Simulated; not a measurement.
**WS2 sheet: optical absorption**

Aim: how much light one layer of WS2 absorbs, and at which energies.

Calculated with an electronic-structure code; DFT, PBE, plane-wave PAW, default files, scalar-relativistic, independent-particle optical response without local fields.

### 1. The starting structure

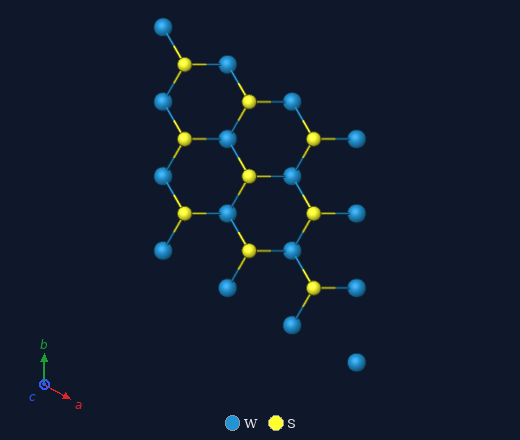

The starting structure, seen from above (tungsten blue, sulfur yellow). 3×3×1 cells are drawn. Bonds to atoms that aren't drawn are left out. Some periodic images of atoms are drawn too.

The cell holds 3 atoms: 1 W and 2 S. Cell: a = 3.180 Å, b = 3.180 Å, c = 30.050 Å, α = 90.0°, β = 90.0°, γ = 120.0°. It derives from WS2. One layer cut from layered WS2. Vacuum lies along c. The height across the vacuum is the one that the program set for its solve, not the one typed.

Coordinates:

```cif
data_structure
_symmetry_space_group_name_H-M 'P 1'
_symmetry_Int_Tables_number 1
_cell_length_a 3.1800
_cell_length_b 3.1800
_cell_length_c 30.0500
_cell_angle_alpha 90.000
_cell_angle_beta 90.000
_cell_angle_gamma 120.000
_cell_volume 263.17
loop_
_atom_site_label
_atom_site_type_symbol
_atom_site_fract_x
_atom_site_fract_y
_atom_site_fract_z
_atom_site_occupancy
W1 W 0.00000 0.00000 0.31822 1
S2 S 0.33333 0.66667 0.26622 1
S3 S 0.33333 0.66667 0.37022 1
```

### 2. Relaxation

Spectra hang on bond lengths, so the cell is first brought to its minimum.

This step: DFT, PBE, plane-wave PAW, default files, scalar-relativistic, relaxation.

File input.yaml:

```yaml
crystal:
  lattice:
    - [3.18, 0.0, 0.0]
    - [-1.59, 2.75396078, 0.0]
    - [0.0, 0.0, 19.125]
  atoms:
    - { symbol: W, position: [0.0, 0.0, 0.5] }
    - { symbol: S, position: [0.33333333, 0.66666667, 0.41830065] }
    - { symbol: S, position: [0.33333333, 0.66666667, 0.58169935] }
  periodic: [true, true, false]
kpoints:
  mp_grid: { grid: [10, 10, 1] }
scf:
  occupations: { method: fermi_dirac, width: 0.05 }
hamiltonian:
  xc: pbe
  pseudopotentials: { kind: paw }
output:
  forces: true
  stress: true
relax:
  f_tol: 0.02
  max_steps: 50
  cell: {}
```

Run with:

```bash
> dft run input.yaml --threads 4 --pin off --max-ram 8192MiB --backend cpu --events-out ev --progress --plain --runs-dir out
```

Numbers of over 12 decimals in the logs are rounded to 6 here.

What it wrote:

```text
Warning: crystal.periodic: the lattice vector that does not repeat stood 0.000° off the slab's normal, 19.125 Å along it as the deck builds it. The run solves the slab on a vector along the normal, 30.050 Å long, with every atom where it was (on the deck's vector they left 16.00 Å outside them, and the widest stretch free of ions among them is 1.56 Å). A fractional position that the run reports is one of the run's ce [...]
crystal.periodic: the lattice vector that does not repeat stood 0.000° off the slab's normal, 19.125 Å along it as the deck builds it. The run solves the slab on a vector along the normal, 30.050 Å long, with every atom where it was (on the deck's vector they left 16.00 Å outside them, and the widest stretch free of ions among them is 1.56 Å). A fractional position that the run reports is one of the run's cell, which [...]
Engine: dft, aarch64-unknown-linux-gnu
Pseudopotentials: kind: paw
Pseudopotential: W, paw, valence charge 14, recommended cutoff 420 eV (normal), W.paw
Pseudopotential: S, paw, valence charge 6, recommended cutoff 420 eV (normal), S.paw
Functional definition: PBE
  parameter kappa = 0.804
  parameter beta = 0.066725
  exchange = pbe_x(kappa = kappa, mu = beta*pi^2/3)
  correlation = pbe_c(beta = beta)
Crystal: 3 atoms, lattice volume = 263.166 Å³
Basis set: ecut = 420 eV, 5213 PW (Γ), exchange–correlation on 48×48×432 points (8 copies of the dense FFT grid, shifted against one another)
Bands: 17, of which v1, the nominal top of the filled ones, is band 13 counted from 1 (12 counted from 0)
Symmetry: 12 space group operations
Space group: P-6m2 (ITA 187), of the structure as read, at distance tolerance 6.4e-5 Å
k-points: 14 of 100 (time reversal used)
Non-local potential: W, projectors of the file, l = 0: 3, l = 1: 2, l = 2: 2, l = 3: 1
Non-local potential: S, projectors of the file, l = 0: 2, l = 1: 2, l = 2: 2
PAW form: soft (Blöchl's): semilocal exchange-correlation on the pseudo side does not see the compensation charge
PAW one-centre angular grid: W, 590 points (default); XC on 64 Gauss nodes
PAW one-centre angular grid: S, 110 points (default); XC on 64 Gauss nodes
Initial density: superposition of atomic densities (neutral atoms: chi_scale 0, normalization atom), corrected by the library's trained network
Initial wavefunctions: pseudopotential atomic-orbital guess
Functional: x = pbe(κ = 0.804, μ = 0.219515), c = pbe(β = 0.066725)
SCF iter   1: F=—  HF=-12191.427576 eV  |F-HF|=—  |Δ(HF+E_count)|=         —  Δρ=2.60e-3  dr2=2.33e-2  ethr=1.77e-3  ⟨swp⟩=14.9  Hψ=2363  notcnv=0
preconditioner: auto → none  [insulator: Δε(μ)=1.984 eV  Ē_g=8.718 eV  σ=0.050 eV  W_gap=1.00  n_scr=16 (ndim 8)  ℏωp=9.7 eV  f_vac=0.766  D(μ)=0.00/eV (n_scr^D=0)  ε∞_Penn≈2.2]
SCF iter   2: F=—  HF=-12191.441891 eV  |F-HF|=—  |Δ(HF+E_count)|=   1.43e-2  Δρ=2.85e-3  dr2=7.01e-2  ethr=8.97e-5  ⟨swp⟩=4.9  Hψ=840  notcnv=0
SCF iter   3: F=—  HF=-12191.432056 eV  |F-HF|=—  |Δ(HF+E_count)|=   9.84e-3  Δρ=9.78e-4  dr2=1.70e-3  ethr=8.97e-5  ⟨swp⟩=3.1  Hψ=461  notcnv=0
SCF iter   4: F=—  HF=-12191.433979 eV  |F-HF|=—  |Δ(HF+E_count)|=   1.92e-3  Δρ=1.91e-4  dr2=6.08e-5  ethr=6.52e-6  ⟨swp⟩=3.8  Hψ=532  notcnv=0
SCF iter   5: F=—  HF=-12191.434026 eV  |F-HF|=—  |Δ(HF+E_count)|=   4.77e-5  Δρ=4.96e-5  dr2=2.63e-6  ethr=2.34e-7  ⟨swp⟩=3.5  Hψ=568  notcnv=0
SCF iter   6: F=—  HF=-12191.434031 eV  |F-HF|=—  |Δ(HF+E_count)|=   4.68e-6  Δρ=1.11e-5  dr2=1.34e-7  ethr=1.01e-8  ⟨swp⟩=3.4  Hψ=533  notcnv=0
SCF iter   7: F=-12191.434031 eV  HF=-12191.434031 eV  |F-HF|=3.70e-8  |Δ(HF+E_count)|=   2.24e-7  Δρ=1.54e-6  dr2=3.07e-9  ethr=3.85e-10  ⟨swp⟩=8.0  Hψ=1284  notcnv=0
SCF 1 converged in 7 iterations: F = -12191.434031 eV  dr2 = 3.07e-9
  greatest PAW one-centre occupation: 1.000 electrons in one spin orbital (limit 2), on the W atom at site 0 (counted from 0), in its partial waves of l = 0
relax step   1: F+E_penalty+E_count = -12191.43403122 eV  Δ(F+E_penalty+E_count) = +0.000e0 eV  max|allowed force component| = 2.233e-1 eV/Å  Δτ_max = 0.0000 Å  P = +0.877 N/m  Ω = 263.166 Å³  fix = [c, alpha, beta]  reactions: c +0.000 N/m  (7 SCF iters, dr2 threshold 1.00e-7 eV, accepted)
Crystal: 3 atoms, lattice volume = 264.035 Å³
Basis set: ecut = 420 eV, 5237 PW (Γ), exchange–correlation on 48×48×432 points (8 copies of the dense FFT grid, shifted against one another)
Initial density: handed on by an earlier stage of this run
Initial wavefunctions: those handed on with the density
iter 1 solved again at ethr=9.43e-6 eV; its pass at ethr=3.10e-3 eV (dr2=2.45e-3 eV) is discarded
SCF iter   1: F=—  HF=-12191.436890 eV  |F-HF|=—  |Δ(HF+E_count)|=         —  Δρ=6.63e-4  dr2=2.29e-3  ethr=9.43e-6  ⟨swp⟩=3.6  Hψ=2139  notcnv=0
preconditioner: auto → none  [insulator: Δε(μ)=2.103 eV  Ē_g=8.670 eV  σ=0.050 eV  W_gap=1.00  n_scr=16 (ndim 8)  ℏωp=9.7 eV  f_vac=0.766  D(μ)=0.00/eV (n_scr^D=0)  ε∞_Penn≈2.3]
SCF iter   2: F=—  HF=-12191.437535 eV  |F-HF|=—  |Δ(HF+E_count)|=   6.45e-4  Δρ=8.14e-4  dr2=6.71e-3  ethr=8.81e-6  ⟨swp⟩=3.2  Hψ=543  notcnv=0  recentre
SCF iter   3: F=—  HF=-12191.436514 eV  |F-HF|=—  |Δ(HF+E_count)|=   1.02e-3  Δρ=3.03e-4  dr2=3.06e-4  ethr=8.81e-6  ⟨swp⟩=3.2  Hψ=467  notcnv=0
SCF iter   4: F=—  HF=-12191.436471 eV  |F-HF|=—  |Δ(HF+E_count)|=   4.23e-5  Δρ=7.13e-5  dr2=1.14e-5  ethr=1.18e-6  ⟨swp⟩=2.9  Hψ=448  notcnv=0
SCF iter   5: F=—  HF=-12191.436456 eV  |F-HF|=—  |Δ(HF+E_count)|=   1.57e-5  Δρ=3.42e-5  dr2=1.50e-6  ethr=4.40e-8  ⟨swp⟩=3.2  Hψ=483  notcnv=0
SCF iter   6: F=-12191.436456 eV  HF=-12191.436456 eV  |F-HF|=7.67e-8  |Δ(HF+E_count)|=   3.36e-8  Δρ=1.01e-5  dr2=1.89e-7  ethr=1.15e-9  ⟨swp⟩=7.9  Hψ=1263  notcnv=0
SCF 2 converged in 6 iterations: F = -12191.436456 eV  dr2 = 1.89e-7
relax step   2: F+E_penalty+E_count = -12191.43645568 eV  Δ(F+E_penalty+E_count) = -2.424e-3 eV  max|allowed force component| = 1.015e-1 eV/Å  Δτ_max = 0.0146 Å  P = -0.087 N/m  Ω = 264.035 Å³  energy of the carried Pulay correction = -3.090e-5 eV  fix = [c, alpha, beta]  reactions: c +0.000 N/m  (6 SCF iters, dr2 threshold 3.00e-7 eV, accepted)
Crystal: 3 atoms, lattice volume = 264.617 Å³
Basis set: ecut = 420 eV, 5249 PW (Γ), exchange–correlation on 48×48×432 points (8 copies of the dense FFT grid, shifted against one another)
iter 1 solved again at ethr=4.66e-7 eV; its pass at ethr=3.10e-3 eV (dr2=1.21e-4 eV) is discarded
SCF iter   1: F=—  HF=-12191.437029 eV  |F-HF|=—  |Δ(HF+E_count)|=         —  Δρ=2.34e-4  dr2=1.31e-4  ethr=4.66e-7  ⟨swp⟩=4.4  Hψ=2315  notcnv=0
preconditioner: auto → none  [insulator: Δε(μ)=2.031 eV  Ē_g=8.673 eV  σ=0.050 eV  W_gap=1.00  n_scr=16 (ndim 8)  ℏωp=9.7 eV  f_vac=0.766  D(μ)=0.00/eV (n_scr^D=0)  ε∞_Penn≈2.2]
SCF iter   2: F=—  HF=-12191.437009 eV  |F-HF|=—  |Δ(HF+E_count)|=   2.03e-5  Δρ=1.22e-4  dr2=8.91e-5  ethr=4.66e-7  ⟨swp⟩=3.1  Hψ=453  notcnv=0
SCF iter   3: F=—  HF=-12191.437009 eV  |F-HF|=—  |Δ(HF+E_count)|=   9.38e-8  Δρ=1.17e-4  dr2=9.93e-5  ethr=3.43e-7  ⟨swp⟩=2.9  Hψ=424  notcnv=0
SCF iter   4: F=—  HF=-12191.436993 eV  |F-HF|=—  |Δ(HF+E_count)|=   1.51e-5  Δρ=2.59e-5  dr2=7.35e-7  ethr=3.43e-7  ⟨swp⟩=3.1  Hψ=386  notcnv=0
SCF iter   5: F=-12191.436994 eV  HF=-12191.436994 eV  |F-HF|=2.52e-8  |Δ(HF+E_count)|=   1.03e-7  Δρ=7.97e-6  dr2=9.23e-8  ethr=1.15e-9  ⟨swp⟩=8.8  Hψ=1362  notcnv=0
SCF 3 converged in 5 iterations: F = -12191.436994 eV  dr2 = 9.23e-8
relax step   3: F+E_penalty+E_count = -12191.43699355 eV  Δ(F+E_penalty+E_count) = -5.379e-4 eV  max|allowed force component| = 2.940e-3 eV/Å  Δτ_max = 0.0066 Å  P = -0.068 N/m  Ω = 264.617 Å³  energy of the carried Pulay correction = -5.155e-5 eV  fix = [c, alpha, beta]  reactions: c +0.000 N/m  (5 SCF iters, dr2 threshold 3.00e-7 eV, accepted)
[...]
relax step   4: F+E_penalty+E_count = -12191.43701897 eV  Δ(F+E_penalty+E_count) = -2.542e-5 eV  max|allowed force component| = 4.879e-5 eV/Å  Δτ_max = 0.0006 Å  P = +0.002 N/m  Ω = 264.390 Å³  energy of the carried Pulay correction = -4.349e-5 eV  fix = [c, alpha, beta]  reactions: c +0.000 N/m  (5 SCF iters, dr2 threshold 6.70e-9 eV, accepted)
Initial wavefunctions: pseudopotential atomic-orbital guess (no wavefunctions were taken with the density)
iter 1 solved again at ethr=1.23e-7 eV; its pass at ethr=3.10e-3 eV (dr2=3.21e-5 eV) is discarded
SCF iter   1: F=—  HF=-12191.436913 eV  |F-HF|=—  |Δ(HF+E_count)|=         —  Δρ=1.40e-5  dr2=1.59e-8  ethr=1.23e-7  ⟨swp⟩=6.9  Hψ=3682  notcnv=0
preconditioner: auto → none  [insulator: Δε(μ)=2.043 eV  Ē_g=8.678 eV  σ=0.050 eV  W_gap=1.00  n_scr=16 (ndim 8)  ℏωp=9.7 eV  f_vac=0.766  D(μ)=0.00/eV (n_scr^D=0)  ε∞_Penn≈2.2]
SCF iter   2: F=—  HF=-12191.437000 eV  |F-HF|=—  |Δ(HF+E_count)|=   8.62e-5  Δρ=7.00e-6  dr2=3.76e-9  ethr=6.12e-11  ⟨swp⟩=5.2  Hψ=797  notcnv=0
SCF iter   3: F=—  HF=-12191.437059 eV  |F-HF|=—  |Δ(HF+E_count)|=   5.94e-5  Δρ=7.59e-7  dr2=3.11e-9  ethr=1.44e-11  ⟨swp⟩=4.6  Hψ=560  notcnv=0
SCF iter   4: F=—  HF=-12191.437059 eV  |F-HF|=—  |Δ(HF+E_count)|=   4.22e-7  Δρ=3.95e-7  dr2=5.87e-10  ethr=1.20e-11  ⟨swp⟩=3.1  Hψ=405  notcnv=0
SCF iter   5: F=—  HF=-12191.437060 eV  |F-HF|=—  |Δ(HF+E_count)|=   5.77e-7  Δρ=1.27e-7  dr2=2.64e-11  ethr=2.26e-12  ⟨swp⟩=3.4  Hψ=449  notcnv=0
SCF iter   6: F=-12191.437060 eV  HF=-12191.437060 eV  |F-HF|=1.68e-8  |Δ(HF+E_count)|=   1.65e-7  Δρ=3.22e-8  dr2=6.46e-12  ethr=1.00e-12  ⟨swp⟩=11.0  Hψ=1668  notcnv=0
SCF 5 converged in 6 iterations: F = -12191.437060 eV  dr2 = 6.46e-12
relax step   5: F+E_penalty+E_count = -12191.43706019 eV  Δ(F+E_penalty+E_count) = -4.122e-5 eV  max|allowed force component| = 3.194e-5 eV/Å  Δτ_max = 0.0000 Å  P = +0.002 N/m  Ω = 264.390 Å³  fix = [c, alpha, beta]  reactions: c +0.000 N/m  stress off target by 2.03e-3 N/m on what of the cell is left free  SCF on the basis re-selected at this cell (its energy is not comparable with the rows above)  (6 SCF iters)
basis re-selected at this cell: Δ(F+E_penalty+E_count) = -4.122e-5 eV, ΔP = -0.000 N/m vs the last step (what re-selecting the basis moved, of the pressure what is left beyond the Pulay correction that the steps carried, after the strain that the cell walked since its last selection, with what the two solves' SCF thresholds leave and, on support functions, any second-order correction that the steps lacked; it is no m [...]
SCF converged after 6 iterations
Free energy (F): -12191.437060 eV
Harris-Foulkes:  -12191.437060 eV  (|F-HF|=1.68e-8)
Internal energy: -12191.437060 eV  (E = F + TS)
E sigma→0 (E₀):  -12191.437060 eV
Fermi energy:    -4.763579 eV
--- Per-component energies (eV) ---
  E_band       = -622.375680
  E_kinetic    = 664.995791
  E_local      = -43832.157813  (includes V_loc(G=0)·N_el)
  E_nonlocal   = 57.243478
  E_hartree    = 21518.434520
  E_xc         = -461.628576
  E_vxc        = -414.305158  (∫ρ·V_xc dr)
  E_paw        = -9763.056926  (= ΣΔE_a)
  E_vpaw       = -135.020717  (= ΣTr[D̂ρ^β])
  E_aug_tail   = -0.000060  (compensation charges beyond the density's cutoff)
  E_ewald      = 19624.732524
  E_smearing   = -0.000000  (= −TS)
  E_closure    = -0.000000  (closes the sum)
  Σ components = -12191.437060   (vs F -12191.437060, Δ=0.00e0)
--- Forces (eV/Å), atoms counted from 1 ---
  atom   1  W     -0.00000000    -0.00000000    -0.00000000
  atom   2  S     -0.00000000     0.00000000    -0.00003194
  atom   3  S     -0.00000000    -0.00000000     0.00003194
  max |Σ_I F_I| component: 1.16e-17 eV/Å
--- 2D stress c σ (N/m, compression-positive) ---
        0.002025       0.000000       0.000000
        0.000000       0.002025       0.000000
        0.000000       0.000000       0.000000
  P = ½ c Tr σ = 0.0020 N/m
--- Relaxed structure (4 steps of the walk, 4 accepted, 1 SCFs on fresh bases) ---
  F+E_penalty+E_count = -12191.43706019 eV   max|allowed force component| = 3.194e-5 eV/Å   (the final SCF, on the basis selected at the relaxed cell)
  cell:  # Å, volume = 264.3896 Å³
    - [3.187386, 0.0, 0.0]
    - [-1.593693, 2.760357, 0.0]
    - [0.0, 0.0, 30.050000275]
  atoms:
    - { symbol: W, position: [4.1119371588776426e-18, 5.345518265181901e-17, 0.318220] }
    - { symbol: S, position: [0.333333, 0.666667, 0.265935] }
    - { symbol: S, position: [0.333333, 0.666667, 0.370504] }
```

It took 6.5 s on 4 threads of Arm Neoverse V2, shared host; peak memory 0.49 GiB.

With the open boundary the program solves in a cell lengthened to 30.1 Å along the normal; volumes below are of that cell.

The steps of the relaxation:

| step | energy less that of the first step (eV) | largest force component (eV/Å) | volume (Å³) |
| --- | --- | --- | --- |
| 1 | 0.0000 | 0.2233 | 263.17 |
| 2 | -0.0024 | 0.1015 | 264.03 |
| 3 | -0.0030 | 0.0029 | 264.62 |
| 4 | -0.0030 | 0.0000 | 264.39 |
| 5* | -0.0030 | 0.0000 | 264.39 |

Relaxation steps marked * repeat the geometry before them on a plane-wave basis chosen anew for their cell, so energy and pressure can jump there.

The run keeps the 12 symmetry operations that it works with, so distortions that break them were not tested.

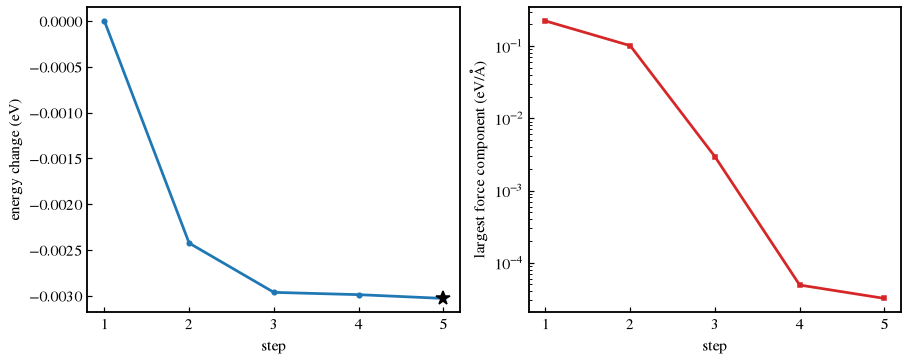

Energy and largest force along the relaxation. Stars mark steps on a basis chosen anew.

| cell as run | before | after | change |
| --- | --- | --- | --- |
| a (Å) | 3.180 | 3.187 | +0.2 % |
| b (Å) | 3.180 | 3.187 | +0.2 % |

Final coordinates:

```xyz
3
Lattice="3.1874 0.0000 0.0000 -1.5937 2.7604 0.0000 0.0000 0.0000 30.0500" Properties=species:S:1:pos:R:3
W     0.0000    0.0000    9.5625
S     0.0000    1.8402    7.9913
S     0.0000    1.8402   11.1337
```

The relaxation ends with a largest force component of 3.2e-5 eV/Å.

(Continued in part 2 of 2.)

[Logs are printed without paths, hosts, clocks, repeated set-up lines and the standing remarks that a program may print on its own settings, such as how far it seeks lower states.]

[Hosts, paths, dates, database ids (printed as entryN), source tags and the programs' standing remarks are cut or masked in the printed files.]
